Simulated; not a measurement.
# Al_N in AlN (P6_3mc), charge −1

One charge state (−1) of a antisite in AlN (P6_3mc), run in a cell of 72 host atoms with 1 N taken out and 1 Al put in.

Program: an electronic-structure code. Level of theory: plane-wave PAW DFT, r2SCAN; relaxation and single points of a defect supercell at fixed charge in a uniform background. Results are calculated unless marked as measured.

### Step 1. The structure

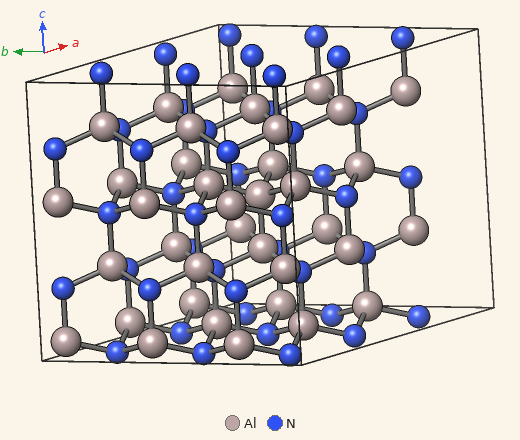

The cell as given, from a free direction (aluminium light grey, nitrogen blue). Some periodic images of atoms are drawn too.

The cell holds 72 atoms: 37 Al and 35 N. Its edges and angles: a = 9.320 Å, b = 9.320 Å, c = 9.957 Å, α = 90.0°, β = 90.0°, γ = 120.0°. It derives from AlN (space group P6_3mc). Nearest the centre at fractional (0.556, 0.444, 0.440): Al35 at 0.00 Å, Al26 at 1.89 Å, Al58 at 1.89 Å, Al34 at 1.89 Å, Al33 at 1.90 Å, N32 at 3.07 Å, N28 at 3.07 Å, N64 at 3.07 Å. The cell carries charge −1.

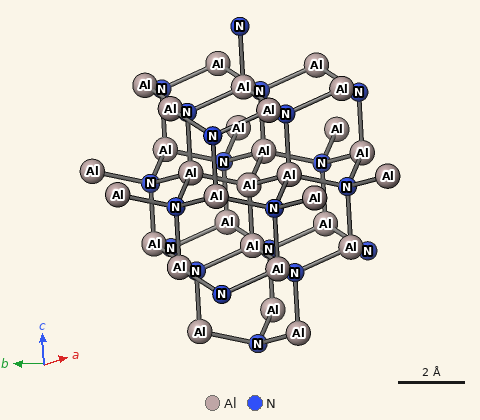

The atoms within 5 Å of the centre.

Structure file:

```xyz
72
Lattice="9.3201 0.0000 0.0000 -4.6600 8.0714 0.0000 0.0000 0.0000 9.9571" Properties=species:S:1:pos:R:3 pbc="T T T"
Al    1.5533    0.8968    2.4853
Al    0.0000    1.7937    4.9746
N     1.5533    0.8968    4.3851
N     0.0000    1.7937    1.8958
Al    1.5533    0.8968    7.4639
Al    0.0000    1.7937    9.9532
N     1.5533    0.8968    9.3637
N     0.0000    1.7937    6.8744
Al    0.0000    3.5873    2.4853
Al   -1.5533    4.4841    4.9746
N     0.0000    3.5873    4.3851
N    -1.5533    4.4841    1.8958
Al    0.0000    3.5873    7.4639
Al   -1.5533    4.4841    9.9532
N     0.0000    3.5873    9.3637
N    -1.5533    4.4841    6.8744
Al   -1.5533    6.2778    2.4853
Al   -3.1067    7.1746    4.9746
N    -1.5533    6.2778    4.3851
N    -3.1067    7.1746    1.8958
Al   -1.5533    6.2778    7.4639
Al   -3.1067    7.1746    9.9532
N    -1.5533    6.2778    9.3637
N    -3.1067    7.1746    6.8744
Al    4.6600    0.8968    2.4853
Al    3.1067    1.7937    4.9746
N     4.6600    0.8968    4.3851
N     3.1067    1.7937    1.8958
Al    4.6600    0.8968    7.4639
Al    3.1067    1.7937    9.9532
N     4.6600    0.8968    9.3637
N     3.1067    1.7937    6.8744
Al    3.1067    3.5873    2.4853
Al    1.5533    4.4841    4.9746
Al    3.1067    3.5873    4.3851
N     1.5533    4.4841    1.8958
Al    3.1067    3.5873    7.4639
Al    1.5533    4.4841    9.9532
N     3.1067    3.5873    9.3637
N     1.5533    4.4841    6.8744
Al    1.5533    6.2778    2.4853
Al    0.0000    7.1746    4.9746
N     1.5533    6.2778    4.3851
N     0.0000    7.1746    1.8958
Al    1.5533    6.2778    7.4639
Al    0.0000    7.1746    9.9532
N     1.5533    6.2778    9.3637
N     0.0000    7.1746    6.8744
Al    7.7667    0.8968    2.4853
Al    6.2134    1.7937    4.9746
N     7.7667    0.8968    4.3851
N     6.2134    1.7937    1.8958
Al    7.7667    0.8968    7.4639
Al    6.2134    1.7937    9.9532
N     7.7667    0.8968    9.3637
N     6.2134    1.7937    6.8744
Al    6.2134    3.5873    2.4853
Al    4.6600    4.4841    4.9746
N     6.2134    3.5873    4.3851
N     4.6600    4.4841    1.8958
Al    6.2134    3.5873    7.4639
Al    4.6600    4.4841    9.9532
N     6.2134    3.5873    9.3637
N     4.6600    4.4841    6.8744
Al    4.6600    6.2778    2.4853
Al    3.1067    7.1746    4.9746
N     4.6600    6.2778    4.3851
N     3.1067    7.1746    1.8958
Al    4.6600    6.2778    7.4639
Al    3.1067    7.1746    9.9532
N     4.6600    6.2778    9.3637
N     3.1067    7.1746    6.8744
```

Known beforehand: the electronic dielectric constant, (4.48, 4.48, 4.71), and the static one, (8.13, 8.13, 9.66), from a response run on this crystal (DFPT, PBEsol) at that run's own cell.

The cell's shortest repeat is 9.3 Å.

The total moment is held at 1 μB.

### Step 2. Relaxing the atoms, r2SCAN

Each atom starts 0.05 Å or so off its site in a random direction: a symmetric start keeps its symmetry, and would miss off-centre moves and Jahn–Teller distortions. Forces are taken at one point at (¼, ¼, ¼). The cell holds 1 electron more than the neutral one, with a uniform background that keeps it neutral on the whole. The electron count is odd, so at least one spin is unpaired; this run locks the moment at 1 μB.

qm1_M1.relax/input.yaml reads:

```yaml
crystal:
  lattice:
    - [3.10669606, 3.0e-08, 0.0]
    - [-1.55334806, 2.6904777, 0.0]
    - [0.0, 0.0, 4.97856035]
  atoms:
    - { symbol: Al, position: [0.66666667, 0.33333333, 0.49920451] }
    - { symbol: Al, position: [0.33333333, 0.66666667, 0.99920451] }
    - { symbol: "N", position: [0.66666667, 0.33333333, 0.88079549] }
    - { symbol: "N", position: [0.33333333, 0.66666667, 0.38079549] }
  supercell: [3, 3, 2]
  defects: [{ substitution: { at: 34, symbol: Al } }]
total_charge: -1
basis:
  ecutwfc: 500
  xc_grid: 2
hamiltonian:
  xc: r2scan
kpoints:
  mp_grid: { grid: [1, 1, 1], shift: [0.25, 0.25, 0.25] }
magnetization:
  spin_polarized: true
  initial_magnetization: 1
  spin_locking: { lock_magnetization: hard }
scf:
  occupations: { method: fixed }
  max_iter: 80
output:
  forces: true
  charged_corrections: { epsilon: [4.48, 4.48, 4.71], static_epsilon: [8.13, 8.13, 9.66] }
relax:
  f_tol: 0.02
  max_steps: 80
  random_displacement: { amplitude: 0.05, seed: 269 }
checkpoint:
  write: "../qm1_M1.relax.run"
  compress: false
  write_wavefunctions: true
  write_every: 100000
```

The run is started by

```console
> dft run input.yaml --threads 4 --pin off --max-ram 7536MiB --backend cpu --events-out ev --progress --plain --runs-dir out
```

Numbers of over 12 decimals in the logs are rounded to 6 here.

The log of the run:

```text
[... repeated set-up lines and file paths are left out, and long positions are rounded to six places ...]
Warning: This run holds its total moment fixed (magnetization.spin_locking.lock_magnetization: hard) and mixes its density by anderson or broyden (scf.mixing.algorithm, typed or taken by auto). [...]
Engine: dft, aarch64-unknown-linux-gnu
Pseudopotentials: kind: paw
Pseudopotential: Al, paw, valence charge 3, recommended cutoff 500 eV (meta_gga), Al.paw
Pseudopotential: N, paw, valence charge 5, recommended cutoff 500 eV (meta_gga), N.paw
Functional definition: r2SCAN
  parameter k0 = 0.174
  parameter k1 = 0.065
  parameter a1 = 4.9479
  exchange = r2scan_x(k0 = k0, k1 = k1, a1 = a1)
  correlation = r2scan_c
Crystal: 72 atoms, lattice volume = 749.039 Å³
Basis set: ecut = 500 eV, 18913 PW (Γ), exchange–correlation on 144×144×150 points (8 copies of the dense FFT grid, shifted against one another)
Bands: 216, of which v1, the nominal top of the filled ones, is band 144 counted from 1 (143 counted from 0)
Symmetry: 1 space group operations
k-points: 1
Non-local potential: Al, projectors of the file, l = 0: 2, l = 1: 2, l = 2: 1
Non-local potential: N, projectors of the file, l = 0: 2, l = 1: 2, l = 2: 1
PAW form: soft (Blöchl's): semilocal exchange-correlation on the pseudo side does not see the compensation charge
PAW frozen core: Al, regenerated for the run's functional (the file was generated under x = pbe(κ = 0.804, μ = 0.219515), c = pbe(β = 0.066725))
PAW frozen core: N, regenerated for the run's functional (the file was generated under x = pbe(κ = 0.804, μ = 0.219515), c = pbe(β = 0.066725))
PAW one-centre angular grid: Al, 302 points (default); XC on 160 Gauss nodes
PAW one-centre angular grid: N, 302 points (default); XC on 160 Gauss nodes
Initial density: superposition of atomic densities (chi_scale 0.1, normalization cell, long waves kept (reshape's long-wave potential 0.37 eV rms))
Starting moments: Σ|m| = 1 μB on 72 of 72 sites
Initial wavefunctions: pseudopotential atomic-orbital guess
Functional: x = r2scan, c = r2scan; τ floored in thin density (d = 2e-4 eV/Å³)
SCF iter   1: F=—  HF=-33583.986031 eV  |F-HF|=—  |Δ(HF+E_count)|=         —  Δρ=6.38e-2 (↑6.38e-2 ↓6.33e-2)  dr2=1.58e2  dr2_τ=4.69e0  dr2_m=8.19e-2  M=1.000 μB ∫|m|=1.006 μB  β_m=1.20  ethr=3.10e-3  ⟨swp⟩=5.0  Hψ=1424  notcnv=0  defer=140
preconditioner: auto → Resta (q_TF=auto, 2.325 Å⁻¹)  ε∞=3.4  [insulator: Δε(μ)=0.316 eV  Ē_g=14.911 eV  n_scr=156 (ndim 8)  ℏωp=23.0 eV  f_vac=0.000  ε∞_Penn≈3.4]
spin=Collinear: Resta preconditioning applied to the charge; magnetization (m = ρ↑ − ρ↓) channel mixes plain (no charge-response kernel on spin).
SCF iter   2: F=—  HF=-33554.441848 eV  |F-HF|=—  |Δ(HF+E_count)|=    2.95e1  Δρ=3.40e-2 (↑3.40e-2 ↓3.40e-2)  dr2=4.76e1  dr2_τ=3.62e-1  dr2_m=6.44e-3  M=1.000 μB ∫|m|=1.191 μB  β_m=1.20  ethr=3.10e-3  ⟨swp⟩=3.0  Hψ=750  notcnv=0  defer=140  κ⁻¹=1.0e0(r=1)
SCF iter   3: F=—  HF=-33549.033998 eV  |F-HF|=—  |Δ(HF+E_count)|=    5.41e0  Δρ=1.72e-2 (↑1.71e-2 ↓1.72e-2)  dr2=6.64e0  dr2_τ=5.96e-2  dr2_m=1.69e-3  M=1.000 μB ∫|m|=1.358 μB  β_m=1.20  ethr=3.10e-3  ⟨swp⟩=3.0  Hψ=911  notcnv=0  defer=138  κ⁻¹=7.1e-2(r=2)
SCF iter   4: F=—  HF=-33549.458290 eV  |F-HF|=—  |Δ(HF+E_count)|=   4.24e-1  Δρ=1.12e-2 (↑1.12e-2 ↓1.11e-2)  dr2=2.00e0  dr2_τ=2.83e-2  dr2_m=9.52e-4  M=1.000 μB ∫|m|=1.286 μB  β_m=1.20  ethr=2.32e-3  ⟨swp⟩=2.0  Hψ=459  notcnv=0  defer=139  κ⁻¹=8.9e-3(r=3)
SCF iter   5: F=—  HF=-33549.577935 eV  |F-HF|=—  |Δ(HF+E_count)|=   1.20e-1  Δρ=2.16e-3 (↑2.02e-3 ↓2.16e-3)  dr2=1.25e-1  dr2_τ=1.24e-3  dr2_m=5.69e-4  M=1.000 μB ∫|m|=1.209 μB  β_m=1.20  ethr=6.97e-4  ⟨swp⟩=3.0  Hψ=529  notcnv=0  defer=141  κ⁻¹=2.0e-4(r=4)
SCF iter   6: F=—  HF=-33549.583631 eV  |F-HF|=—  |Δ(HF+E_count)|=   5.70e-3  Δρ=7.74e-4 (↑7.30e-4 ↓7.74e-4)  dr2=1.40e-2  dr2_τ=1.53e-4  dr2_m=4.41e-4  M=1.000 μB ∫|m|=1.235 μB  β_m=1.20  ethr=4.34e-5  ⟨swp⟩=3.0  Hψ=672  notcnv=0  defer=141  κ⁻¹=6.8e-5(r=5)
SCF iter   7: F=—  HF=-33549.585773 eV  |F-HF|=—  |Δ(HF+E_count)|=   2.14e-3  Δρ=3.74e-4 (↑3.74e-4 ↓3.65e-4)  dr2=3.00e-3  dr2_τ=2.70e-5  dr2_m=4.43e-5  M=1.000 μB ∫|m|=1.220 μB  β_m=1.20  ethr=4.87e-6  ⟨swp⟩=3.0  Hψ=527  notcnv=0  defer=141  κ⁻¹=2.4e-5(r=6)
SCF iter   8: F=—  HF=-33549.585564 eV  |F-HF|=—  |Δ(HF+E_count)|=   2.09e-4  Δρ=1.78e-4 (↑1.76e-4 ↓1.78e-4)  dr2=7.38e-4  dr2_τ=8.92e-6  dr2_m=1.88e-5  M=1.000 μB ∫|m|=1.209 μB  β_m=1.20  ethr=1.05e-6  ⟨swp⟩=2.0  Hψ=653  notcnv=0  defer=141  κ⁻¹=5.7e-6(r=7)
SCF iter   9: F=—  HF=-33549.585738 eV  |F-HF|=—  |Δ(HF+E_count)|=   1.74e-4  Δρ=1.07e-4 (↑8.90e-5 ↓1.07e-4)  dr2=2.46e-4  dr2_τ=1.86e-6  dr2_m=5.54e-6  M=1.000 μB ∫|m|=1.210 μB  β_m=1.20  ethr=2.57e-7  ⟨swp⟩=2.0  Hψ=520  notcnv=0  defer=141  κ⁻¹=1.2e-6(r=8)
SCF iter  10: F=—  HF=-33549.585784 eV  |F-HF|=—  |Δ(HF+E_count)|=   4.63e-5  Δρ=6.95e-5 (↑5.80e-5 ↓6.95e-5)  dr2=1.05e-4  dr2_τ=7.06e-7  dr2_m=2.47e-6  M=1.000 μB ∫|m|=1.213 μB  β_m=1.20  ethr=8.58e-8  ⟨swp⟩=2.0  Hψ=521  notcnv=0  defer=141  κ⁻¹=7.3e-7(r=8)
SCF iter  11: F=—  HF=-33549.585809 eV  |F-HF|=—  |Δ(HF+E_count)|=   2.49e-5  Δρ=4.00e-5 (↑3.37e-5 ↓4.00e-5)  dr2=3.59e-5  dr2_τ=2.16e-7  dr2_m=3.97e-7  M=1.000 μB ∫|m|=1.212 μB  β_m=1.20  ethr=3.66e-8  ⟨swp⟩=2.5  Hψ=628  notcnv=0  defer=141  κ⁻¹=1.7e-6(r=8)
SCF iter  12: F=—  HF=-33549.585813 eV  |F-HF|=—  |Δ(HF+E_count)|=   3.80e-6  Δρ=2.32e-5 (↑2.11e-5 ↓2.32e-5)  dr2=1.39e-5  dr2_τ=7.92e-8  dr2_m=1.24e-7  M=1.000 μB ∫|m|=1.211 μB  β_m=1.20  ethr=1.25e-8  ⟨swp⟩=2.0  Hψ=519  notcnv=0  defer=141  κ⁻¹=1.3e-6(r=8)
SCF iter  13: F=—  HF=-33549.585813 eV  |F-HF|=—  |Δ(HF+E_count)|=   1.54e-7  Δρ=6.67e-6 (↑6.67e-6 ↓5.32e-6)  dr2=7.75e-7  dr2_τ=1.09e-8  dr2_m=8.14e-8  M=1.000 μB ∫|m|=1.211 μB  β_m=1.20  ethr=3.48e-9  ⟨swp⟩=4.0  Hψ=1192  notcnv=0  κ⁻¹=9.2e-6(r=8)
SCF iter  14: F=-33549.585813 eV  HF=-33549.585813 eV  |F-HF|=9.05e-8  |Δ(HF+E_count)|=   1.31e-7  Δρ=3.74e-6 (↑2.86e-6 ↓3.74e-6)  dr2=2.18e-7  dr2_τ=2.42e-9  dr2_m=2.46e-8  M=1.000 μB ∫|m|=1.211 μB  ethr=2.70e-10  ⟨swp⟩=3.0  Hψ=944  notcnv=0
SCF 1 converged in 14 iterations: F = -33549.585813 eV  dr2 = 2.18e-7
  greatest PAW one-centre occupation: 0.801 electrons in one spin orbital (limit 2), on the N atom at site 27 (counted from 0), in its partial waves of l = 0
relax step   1: F+E_penalty+E_count = -33549.58581262 eV  Δ(F+E_penalty+E_count) = +0.000e0 eV  max|allowed force component| = 1.067e1 eV/Å  Δτ_max = 0.0000 Å  (14 SCF iters, dr2 threshold 1.00e-5 eV, accepted)
[... the SCF cycles and remarks between the steps are left out from here to the last step ...]
[...]
SCF iter   4: F=—  HF=-33559.331698 eV  |F-HF|=—  |Δ(HF+E_count)|=   1.60e-5  Δρ=4.60e-5 (↑4.60e-5 ↓3.99e-5)  dr2=6.51e-5  dr2_τ=1.82e-7  dr2_m=2.69e-7  M=1.000 μB ∫|m|=1.247 μB  β_m=1.20  ethr=9.86e-8  ⟨swp⟩=2.5  Hψ=523  notcnv=0  defer=128  κ⁻¹=1.6e-2(r=3)
SCF iter   5: F=—  HF=-33559.331118 eV  |F-HF|=—  |Δ(HF+E_count)|=   5.79e-4  Δρ=1.11e-5 (↑1.11e-5 ↓1.05e-5)  dr2=3.49e-6  dr2_τ=2.42e-8  dr2_m=1.57e-7  M=1.000 μB ∫|m|=1.247 μB  β_m=1.20  ethr=2.27e-8  ⟨swp⟩=2.0  Hψ=521  notcnv=0  defer=128  κ⁻¹=1.4e-3(r=4)
SCF iter   6: F=—  HF=-33559.331119 eV  |F-HF|=—  |Δ(HF+E_count)|=   1.21e-6  Δρ=6.55e-6 (↑5.54e-6 ↓6.55e-6)  dr2=1.06e-6  dr2_τ=6.46e-9  dr2_m=3.40e-8  M=1.000 μB ∫|m|=1.247 μB  β_m=1.20  ethr=1.22e-9  ⟨swp⟩=2.5  Hψ=522  notcnv=0  defer=128  κ⁻¹=8.7e-4(r=5)
SCF iter   7: F=—  HF=-33559.331120 eV  |F-HF|=—  |Δ(HF+E_count)|=   3.54e-7  Δρ=3.78e-6 (↑3.33e-6 ↓3.78e-6)  dr2=3.85e-7  dr2_τ=1.77e-9  dr2_m=2.75e-9  M=1.000 μB ∫|m|=1.247 μB  β_m=1.20  ethr=3.68e-10  ⟨swp⟩=3.0  Hψ=523  notcnv=0  defer=128  κ⁻¹=9.2e-5(r=6)
SCF iter   8: F=—  HF=-33559.331120 eV  |F-HF|=—  |Δ(HF+E_count)|=   1.13e-7  Δρ=1.39e-6 (↑1.39e-6 ↓1.28e-6)  dr2=4.71e-8  dr2_τ=3.05e-10  dr2_m=7.53e-10  M=1.000 μB ∫|m|=1.247 μB  β_m=1.20  ethr=3.48e-11  ⟨swp⟩=2.0  Hψ=1248  notcnv=0  κ⁻¹=1.7e-5(r=7)
SCF iter   9: F=-33559.331120 eV  HF=-33559.331120 eV  |F-HF|=2.47e-9  |Δ(HF+E_count)|=   2.13e-8  Δρ=5.80e-7 (↑5.80e-7 ↓5.50e-7)  dr2=8.84e-9  dr2_τ=4.99e-11  dr2_m=1.51e-10  M=1.000 μB ∫|m|=1.247 μB  ethr=1.64e-11  ⟨swp⟩=3.5  Hψ=936  notcnv=0
SCF 10 converged in 9 iterations: F = -33559.331120 eV  dr2 = 8.84e-9
relax step  10: F+E_penalty+E_count = -33559.33111991 eV  Δ(F+E_penalty+E_count) = -4.700e-4 eV  max|allowed force component| = 1.559e-2 eV/Å  Δτ_max = 0.0095 Å  (9 SCF iters, accepted)
NSCF: frozen V_eff on 1 k-points
the band table was solved once a step of the walk had ended and its energy, with any forces and stress, was formed, with the checks that follow a solve (2371 applications of the Hamiltonian). They found nothing against the state; [...]
iter 1 solved again at ethr=3.08e-12 eV; its pass at ethr=3.10e-3 eV (dr2=8.85e-9 eV) is discarded
SCF iter   1: F=—  HF=-33559.331120 eV  |F-HF|=—  |Δ(HF+E_count)|=         —  Δρ=5.80e-7 (↑5.80e-7 ↓5.51e-7)  dr2=8.84e-9  dr2_τ=5.00e-11  dr2_m=1.51e-10  M=1.000 μB ∫|m|=1.247 μB  β_m=1.20  ethr=3.08e-12  ⟨swp⟩=1.0  Hψ=1204  notcnv=0
SCF iter   2: F=-33559.331120 eV  HF=-33559.331120 eV  |F-HF|=1.81e-9  |Δ(HF+E_count)|=   2.50e-9  Δρ=4.10e-7 (↑4.10e-7 ↓4.02e-7)  dr2=4.53e-9  dr2_τ=2.10e-11  dr2_m=3.74e-11  M=1.000 μB ∫|m|=1.247 μB  ethr=3.08e-12  ⟨swp⟩=3.0  Hψ=726  notcnv=0
SCF 11 converged in 2 iterations: F = -33559.331120 eV  dr2 = 4.53e-9
NSCF: frozen V_eff on 1 k-points
the band table was solved once a step of the walk had ended and its energy, with any forces and stress, was formed, with the checks that follow a solve (1548 applications of the Hamiltonian). They found nothing against the state; [...]
SCF converged after 2 iterations
Stability not checked: this state was not tested for a lower state beside it, because the mixer in use, unlike msr1, does not test its closes by its own steps (another_mixer; see scf.mixing.algorithm and scf.lower_state_search)
Magnetization: 1.0000 μB (144.0000 up, 143.0000 down)
Absolute magnetization: 1.2608 μB (∫|ρ↑−ρ↓|, with the PAW one-centre terms)
Spin contamination: 0.0167 ħ² per cell (⟨S²⟩ above its minimum at these occupations)
Per-site moments (μB) at R_I (Å): [(9.538832049924904e-5, 0.778826), (-0.000136256, 0.774157), (-0.00458384, 0.749848), [... 69 left out ...]
Free energy (F): -33559.331120 eV
Harris-Foulkes:  -33559.331120 eV  (|F-HF|=1.81e-9)
Internal energy: -33559.331120 eV  (E = F + TS)
E sigma→0 (E₀):  -33559.331120 eV
Fermi energy:    9.970779 (↑ 9.837080, ↓ 9.970779) eV
--- Per-component energies (eV) ---
  E_band       = 453.301806
  E_kinetic    = 5712.190108
  E_local      = -8049.160353  (includes V_loc(G=0)·N_el)
  E_nonlocal   = 1934.359727
  E_hartree    = 2862.685209
  E_xc         = -3553.218778
  E_vxc        = -4260.298416  (∫ρ·V_xc dr)
  E_paw        = -22039.022257  (= ΣΔE_a)
  E_vpaw       = -836.763256  (= ΣTr[D̂ρ^β])
  E_aug_tail   = 0.000652  (compensation charges beyond the density's cutoff)
  E_vtau       = 227.602912  (kinetic-family band-sum trace: ∫τ·v_τ [+ j·A + Jᵃ·Aᵃ] dr)
  E_ewald      = -10423.906670
  E_core_change = -3.258758  (= ΣΔE_core)
  E_smearing   = -0.000000  (= −TS)
  E_closure    = -0.000000  (closes the sum)
  E_deformation_potential = -17.428503  (in the stress; not in F)
  Σ components = -33559.331120   (vs F -33559.331120, Δ=0.00e0)
--- Forces (eV/Å), atoms counted from 1 ---
  atom   1  Al     0.00192331    -0.00101315    -0.00300007
  atom   2  Al    -0.00070162     0.00642559    -0.00143339
  [... 23 atoms left out ...]
  atom  26  Al     0.01546569     0.00496746     0.01354208
  [... 1 atom left out ...]
  atom  28  N      0.00175123     0.00141782     0.00141686
  [... 3 atoms left out ...]
  atom  32  N     -0.00381002    -0.00384087     0.00051476
  atom  33  Al    -0.00963715     0.01296032    -0.00261848
  atom  34  Al    -0.00042010     0.00368123    -0.01512603
  atom  35  Al    -0.00758466    -0.00546711    -0.00102378
  [... 4 atoms left out ...]
  atom  40  N     -0.00377502     0.00069662     0.00952024
  [... 17 atoms left out ...]
  atom  58  Al     0.00430351    -0.01466816     0.00271921
  [... 1 atom left out ...]
  atom  60  N      0.00286332    -0.00150223    -0.00283708
  [... 3 atoms left out ...]
  atom  64  N     -0.00048197     0.00385480    -0.01028299
  [... 8 atoms left out ...]
  max |Σ_I F_I| component: 3.42e-2 eV/Å
--- Charged-cell corrections in eV (Makov–Payne, q = -1.000 e, ε = [8.130, 8.130, 9.660]) ---
  F (periodic)     = -33559.331120  (uncorrected; the corrections below are reported, never added to it)
  E_corr1          = +0.263119  (monopole, q²α_M/2ε̄L, of the cell on which ε is isotropic)
  F Makov-Payne    = -33559.068001  (F + E_corr1; no measured alignment; for a localised charge, not one spread in a band: unchecked)
  no potential alignment in this run, which stands beside a crystal: run the host's input off dft write-host-input, and read the two finished runs by dft place-levels (neither reads a slab, a wire or a sheet, whose cell leaves a vacuum)
--- Band table (eV) ---
  k-point 0 ↑: bands = ["-8.8032", "-8.5115", "-8.4287", "-8.3054", [... 208 left out ...] "17.9531", "18.0507", "18.1356", "18.3364"]
  k-point 0 ↓: bands = ["-8.7971", "-8.5019", "-8.4245", "-8.2951", [... 208 left out ...] "17.9875", "18.0844", "18.1904", "18.3820"]
--- Relaxed structure (10 steps of the walk, 8 accepted, 0 SCFs on fresh bases) ---
  F+E_penalty+E_count = -33559.33111991 eV   max|allowed force component| = 1.559e-2 eV/Å
  atoms:
    - { symbol: Al, position: [0.225853, 0.112268, 0.250190] }
    - { symbol: Al, position: [0.112421, 0.222454, 0.499269] }
    [... 23 atoms left out ...]
    - { symbol: Al, position: [0.421019, 0.190854, 0.516178] }
    [... 1 atom left out ...]
    - { symbol: N, position: [0.437745, 0.208225, 0.170408] }
    [... 3 atoms left out ...]
    - { symbol: N, position: [0.437057, 0.207973, 0.705544] }
    - { symbol: Al, position: [0.557095, 0.441855, 0.195682] }
    - { symbol: Al, position: [0.429453, 0.569108, 0.519324] }
    - { symbol: Al, position: [0.556896, 0.442942, 0.423522] }
    [... 4 atoms left out ...]
    - { symbol: N, position: [0.438078, 0.560839, 0.706142] }
    [... 17 atoms left out ...]
    - { symbol: Al, position: [0.808697, 0.578180, 0.516425] }
    [... 1 atom left out ...]
    - { symbol: N, position: [0.790765, 0.561202, 0.170372] }
    [... 3 atoms left out ...]
    - { symbol: N, position: [0.791261, 0.562119, 0.705784] }
    [... 8 atoms left out ...]
```

It took 5.4 min on 4 threads of Arm Neoverse V1, shared host; peak memory 2.6 GiB.

(Part 1 of 2 ends here.)

[Logs are printed without paths, hosts, clocks, repeated set-up lines and the standing remarks that a program may print on its own settings, such as how far it seeks lower states.]

[Hosts, paths, dates, database ids (printed as entryN), source tags and the programs' standing remarks are cut or masked in the printed files.]

[A defect's name tells the site on which it was built; relaxed atoms can leave that site.]

[For some hosts the program warned that the k-mesh of the response run may be too coarse for force constants and the static dielectric constant; such warnings are not shown here.]
